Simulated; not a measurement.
# KFeF₃: how its magnetic order melts

KFeF₃ in the cubic space group Pm3̄m; a = 4.120 Å. Exchange couplings were computed with PBEsol+U (a plane-wave cutoff of 420 eV and 4 × 8 × 8 k-points for the magnetic cell of 10 atoms), with U = 4.5 eV on Fe d, in the antiferromagnetic state. A classical Heisenberg model with these couplings (pairs out to 4.1 Å, 768 spins in a periodic cell) was then sampled by Monte Carlo. The order parameter is 1 when all spins follow the pattern of the state that the couplings come from.

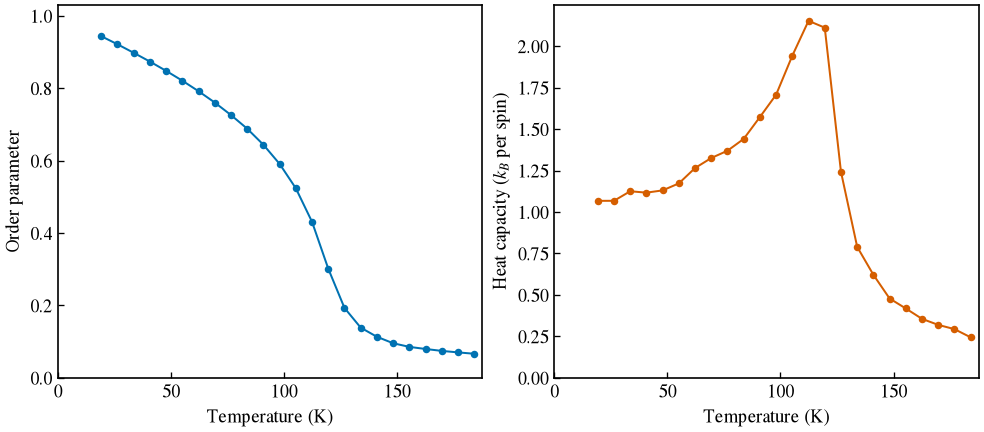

The heat capacity is highest at 112 K, and the order parameter falls through one half at 107 K. Mean-field theory with the same couplings gives 160 K, 42 % more: it leaves out fluctuations, and the small cell moves the peak down by a few per cent too. In experiment too, the crystal is an antiferromagnet.

The run (SCF, exchange couplings and bands, from a saved state, PBEsol+U, spin-polarised, KFeF3, 10 atoms, k-mesh 4×8×8, cutoff 420 eV) took 9.1 min on 4 threads of Intel Xeon Platinum 8581C at 2.10GHz (Emerald Rapids), shared host. The earlier runs whose files it reads are not counted.
